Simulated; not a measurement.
# Cost against accuracy in the optics of CdHSCl (model structure)

How far do the settings move the optical read-outs of CdHSCl (model structure)? The structure is a model built here, which may or may not match a known phase.

Method: DFT, PBE, plane-wave PAW, default files, scalar-relativistic, independent-particle optical response without local fields.

### 1. Set-up

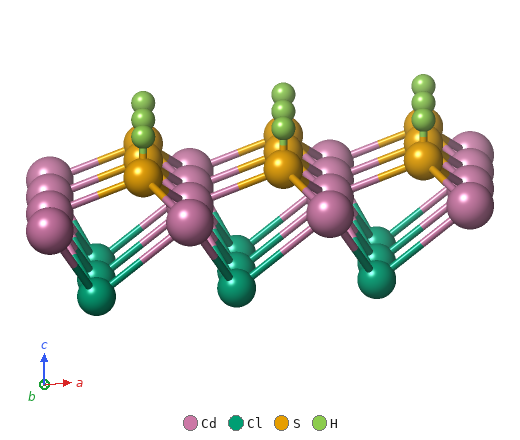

The cell as given, nearly edge on (cadmium pink, chlorine teal, sulfur orange, hydrogen green). 3×3×1 cells are drawn. Some periodic images of atoms are drawn too.

The cell holds 4 atoms: 1 Cd, 1 Cl, 1 S and 1 H. Its edges and angles: a = 4.040 Å, b = 4.040 Å, c = 31.394 Å, α = 90.0°, β = 90.0°, γ = 60.0°. All O replaced by S in a single layer of CdHClO. Vacuum lies along c. The height across the vacuum is the one that the program set for its solve, not the one typed.

As a file:

```cif
data_structure
_symmetry_space_group_name_H-M 'P 1'
_symmetry_Int_Tables_number 1
_cell_length_a 4.0398
_cell_length_b 4.0398
_cell_length_c 31.3942
_cell_angle_alpha 90.000
_cell_angle_beta 90.000
_cell_angle_gamma 60.000
_cell_volume 443.72
loop_
_atom_site_label
_atom_site_type_symbol
_atom_site_fract_x
_atom_site_fract_y
_atom_site_fract_z
_atom_site_occupancy
Cd1 Cd 0.00000 0.00000 0.30834 1
Cl2 Cl 0.33333 0.33333 0.24921 1
S3 S 0.66667 0.66667 0.33754 1
H4 H 0.66667 0.66667 0.37016 1
```

### 2. Relaxation

The structure was built or cut out here, so it is relaxed before any spectrum is computed.

This step: DFT, PBE, plane-wave PAW, default files, scalar-relativistic, relaxation.

input.yaml reads:

```yaml
crystal:
  lattice:
    - [4.03982764, 0.0, 0.0]
    - [2.01991382, 3.49859336, 0.0]
    - [0.0, 0.0, 19.44460935]
  atoms:
    - { symbol: Cd, position: [0.0, 0.0, 0.49783089] }
    - { symbol: Cl, position: [0.33333333, 0.33333333, 0.402361] }
    - { symbol: S, position: [0.66666667, 0.66666667, 0.54497716] }
    - { symbol: H, position: [0.66666667, 0.66666667, 0.597639] }
  periodic: [true, true, false]
kpoints:
  mp_grid: { grid: [8, 8, 1] }
scf:
  occupations: { method: fermi_dirac, width: 0.05 }
hamiltonian:
  xc: pbe
  pseudopotentials: { kind: paw }
output:
  forces: true
  stress: true
relax:
  f_tol: 0.02
  max_steps: 50
  cell: {}
```

Run with:

```sh
dft run input.yaml --threads 4 --pin off --max-ram 8192MiB --backend cpu --events-out ev --progress --plain --runs-dir out
```

Numbers of over 12 decimals in the logs are rounded to 6 here.

The log of the run:

```text
[...]
cell:  # Å, volume = 454.9397 Å³
    - [4.090598, 0.0, 0]
    - [2.045299, 3.542562, 0]
    - [0, 0, 31.394209]
  atoms:
    - { symbol: Cd, position: [3.047554420012341e-17, 2.949029909160572e-17, 0.296985] }
    - { symbol: Cl, position: [0.333333, 0.333333, 0.252157] }
    - { symbol: S, position: [0.666667, 0.666667, 0.336512] }
    - { symbol: H, position: [0.666667, 0.666667, 0.379599] }
[key lines of the parts left out:]
SCF converged after 7 iterations
Free energy (F): -10254.131198 eV
Fermi energy:    -4.762304 eV
P = ½ c Tr σ = 0.0135 N/m
```

Wall time 59 s (4 threads of AMD EPYC 7R43, shared host); peak memory 0.73 GiB.

With the open boundary the program solves in a cell lengthened to 31.4 Å along the normal; volumes below are of that cell.

Step by step:

| step | energy less that of the first step (eV) | largest force component (eV/Å) | volume (Å³) |
| --- | --- | --- | --- |
| 1 | 0.0000 | 20.4903 | 443.72 |
| 2 | -2.4208 | 6.6084 | 447.27 |
| 3 | -2.8645 | 2.9824 | 447.50 |
| 4 | -2.9706 | 0.9866 | 450.84 |
| 5 | -2.9884 | 0.2036 | 452.56 |
| 6 | -2.9906 | 0.0546 | 454.97 |
| 7 | -2.9907 | 0.0074 | 454.94 |
| 8* | -2.9914 | 0.0079 | 454.94 |

Relaxation steps marked * repeat the geometry before them on a plane-wave basis chosen anew for their cell, so energy and pressure can jump there.

The run keeps the 6 symmetry operations that it works with, so distortions that break them were not tested.

```csv
cell as run,before,after,change
a (Å),4.040,4.091,+1.3 %
b (Å),4.040,4.091,+1.3 %
```

The atoms that moved most (Å, along periodic axes as changes of fractional coordinates times the final cell, across vacuum about the mean position):

```csv
atom,dx,dy,dz,length
Cd1,0.000,0.000,-0.357,0.357
H4,0.000,0.000,0.296,0.296
Cl2,0.000,0.000,0.093,0.093
S3,0.000,0.000,-0.032,0.032
```

The relaxation ends with a largest force component of 0.0079 eV/Å.

### 3. Spectrum

With the density converged, the vertical transitions are summed over the zone.

This step: DFT, PBE, plane-wave PAW, default files, scalar-relativistic, independent-particle optical response without local fields.

input.yaml reads:

```yaml
crystal:
  lattice:
    - [4.0905981301, 0.0, 0.0]
    - [2.045299065, 3.5425618973, 0.0]
    - [0.0, 0.0, 31.3942088493]
  atoms:
    - { symbol: Cd, position: [0.0, 0.0, 0.296984969] }
    - { symbol: Cl, position: [0.3333333333, 0.3333333333, 0.2521567381] }
    - { symbol: S, position: [0.6666666667, 0.6666666667, 0.3365118415] }
    - { symbol: H, position: [0.6666666667, 0.6666666667, 0.3795990557] }
  periodic: [true, true, false]
kpoints:
  mp_grid: { grid: [8, 8, 1] }
scf:
  occupations: { method: fixed }
hamiltonian:
  xc: pbe
  pseudopotentials: { kind: paw }
output:
  optics:
    e_range: [0, 15]
    de: 0.05
    sigma: 0.05
    nscf_kmesh: { grid: [13, 13, 1] }
    bands: { spectra_wanted_up_to: 15 }
```

The log of the run:

```text
[...]
Crystal: 4 atoms, lattice volume = 454.940 Å³
Basis set: ecut = 420 eV, 8841 PW (Γ)
Bands: 21, of which v1, the nominal top of the filled ones, is band 17 counted from 1 (16 counted from 0)
[...]
k-points: 10 of 64 (time reversal used)
[...]
SCF 1 converged in 11 iterations: F = -10254.131247 eV  dr2 = 4.10e-12
[...]
SCF converged after 11 iterations
Free energy (F): -10254.131247 eV
[...]
Fermi energy:    -6.216003 eV
[...]
(head of the table of spectra)
# eps_inf(xx yy zz) = 1.649585 1.649585 1.555847
# eps_inf_bands = all
# eps_inf_summed_bands(xx yy zz) = 1.628315 1.628315 1.535355
# eps_inf_completed(xx yy zz) = 1.649585 1.649585 1.555847
# k_sum = mesh_cells
# eps2_relative_error = 0.0012
# eps_inf_relative_error = 0.0049
# f_sum_n_eff(xx yy zz) = 15.849400 15.849400 16.151150 of n_electrons = 34.000000
# f_sum_n_eff_momentum_only(xx yy zz) = 17.666275 17.666275 17.972280
# n_bands = 85
# n_bands_set_by = photon_energy
# valid_up_to_ev = 20.413341
# evaluated_top_ev = 123.500000
# all_electron_strengths = true
# band_completion = completed
# lanczos_steps = 6
# wanted_up_to_ev = 15.000000
# change_inside_cells = 0.0002 (estimated)
```

The job ended after 2.7 min (4 threads; peak memory 1.6 GiB).

This step gave:

| Property | Result |
| --- | --- |
| static polarisability along x | 1.623 Å |
| onset (0.5 % absorbance, or the direct gap if higher) | 2.812 eV |
| strongest absorbance peak | 5.712 eV |
| peak absorbance | 16.85 % |
| least direct gap on the mesh | 2.802 eV |
| bands summed | 85 |
| spectra valid up to | 20.41 eV |
| program's estimate of the k-sum error in Im epsilon | 0.12 % |
| electrons in the f-sum | 15.85 |

The absorbance of the free sheet, E ∥ x or y has structure finer than the step of the table below, so its rows give means over 1 eV, whole bins alone (the curve runs from 0 to 15 eV). Peaks (eV: height): 5.7: 16.7, 6.5: 12.6, 7.1: 9.47, 7.6: 9.63, 8.9: 11.1, 10.1: 9.78, 10.9: 9.93.

Table of absorbance of the free sheet, E ∥ x or y by photon energy; means over each step:

| photon energy (eV) | absorbance of the free sheet, E ∥ x or y (%) |
| --- | --- |
| 2 | 0 |
| 3 | 0.522 |
| 4 | 2.36 |
| 5 | 5.78 |
| 6 | 10.3 |
| 7 | 8.17 |
| 8 | 7.83 |
| 9 | 8.09 |
| 10 | 7.77 |
| 11 | 7.66 |
| 12 | 6.30 |
| 13 | 6.56 |
| 14 | 5.01 |

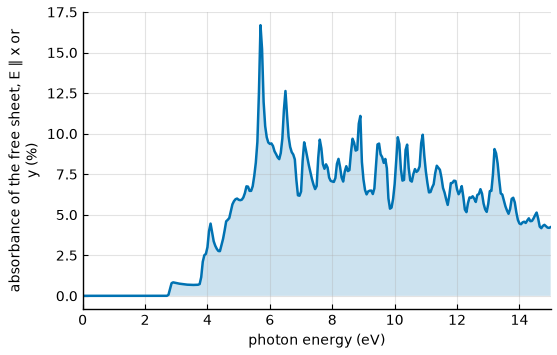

Absorbance of the free sheet, E ∥ x or y, plotted against photon energy.

### 4. Uniaxial strain, x -4.0 %

How does the response follow a deformation of the cell?

input.yaml: that of step 3 with these lines changed.

```diff
@@ -2,4 +2,4 @@
   lattice:
-    - [4.0905981301, 0.0, 0.0]
-    - [2.045299065, 3.5425618973, 0.0]
+    - [3.9269742049, 0.0, 0.0]
+    - [1.9634871024, 3.5425618973, 0.0]
     - [0.0, 0.0, 31.3942088493]
@@ -23,3 +23,3 @@
     sigma: 0.05
-    nscf_kmesh: { grid: [13, 13, 1] }
+    nscf_kmesh: { grid: [14, 14, 1] }
     bands: { spectra_wanted_up_to: 15 }
```

The log of the run:

```text
[...]
Crystal: 4 atoms, lattice volume = 436.742 Å³
Basis set: ecut = 420 eV, 8577 PW (Γ)
Bands: 21, of which v1, the nominal top of the filled ones, is band 17 counted from 1 (16 counted from 0)
[...]
k-points: 21 of 64 (time reversal used)
[...]
SCF 1 converged in 11 iterations: F = -10254.099526 eV  dr2 = 5.51e-12
[...]
SCF converged after 11 iterations
Free energy (F): -10254.099526 eV
[...]
Fermi energy:    -6.017468 eV
[...]
(head of the table of spectra)
# eps_inf(xx yy zz) = 1.646597 1.651935 1.571099
# eps_inf_bands = all
# eps_inf_summed_bands(xx yy zz) = 1.624945 1.630146 1.550079
# eps_inf_completed(xx yy zz) = 1.646597 1.651935 1.571099
# k_sum = mesh_cells
# eps2_relative_error = 0.0009
# eps_inf_relative_error = 0.0049
# f_sum_n_eff(xx yy zz) = 15.973364 15.940764 16.234710 of n_electrons = 34.000000
# f_sum_n_eff_momentum_only(xx yy zz) = 17.758859 17.729030 18.049880
# n_bands = 84
# n_bands_set_by = photon_energy
# valid_up_to_ev = 20.496736
# evaluated_top_ev = 123.700000
# all_electron_strengths = true
# band_completion = completed
# lanczos_steps = 6
# wanted_up_to_ev = 15.000000
# change_inside_cells = 0.0002 (estimated)
```

Wall time 3.4 min (4 threads); peak memory 2.2 GiB; 12 min of CPU time.

Numbers from this step:

```
static polarisability along x                         : 1.615 Å
onset (0.5 % absorbance, or the direct gap if higher) : 2.844 eV
strongest absorbance peak                             : 5.922 eV
peak absorbance                                       : 16.38 %
least direct gap on the mesh                          : 2.809 eV
bands summed                                          : 84
spectra valid up to                                   : 20.50 eV
program's estimate of the k-sum error in Im epsilon   : 0.09 %
electrons in the f-sum                                : 15.97
```

The atoms keep their fractional positions in the strained cell; they aren't relaxed.

The static polarisability stays at 1.62 Å, the least direct gap goes from 2.80 to 2.81 eV, the onset goes from 2.81 to 2.84 eV and the strongest peak goes from 5.71 to 5.92 eV, at 1.3 times the base run's time.

### 5. Summary of results

| Quantity | Value |
| --- | --- |
| static polarisability along x | 1.62 Å |
| onset (0.5 % absorbance, or the direct gap if higher) | 2.81 eV |
| strongest absorbance peak | 5.71 eV |
| peak absorbance | 16.8 % |

**Reading.** The static polarisability changes by under 1 % in “uniaxial strain, x -4.0 %”. In the base run the highest peak of the absorbance is 16.8 % of normally incident light, at 5.71 eV (E ∥ x, up to 15 eV). Excitons and phonon-assisted transitions are missing, and so are local fields; PBE gaps are as a rule too small, which pulls the onset down and the polarisability up. In the base run ε includes the program's bounded estimate of what the bands above those summed add. In the base run the cell is 31.4 Å high, and the in-plane polarisability is (ε − 1) times that height over 4π; a run in another cell uses its own height. Besides steps told in other documents, this task had 1 step that ran out of time; those not told in a step above aren't shown.

[Logs are printed without paths, hosts, clocks, repeated set-up lines and the standing remarks that a program may print on its own settings, such as how far it seeks lower states.]

[Hosts, paths, dates, database ids (printed as entryN), source tags and the programs' standing remarks are cut or masked in the printed files.]
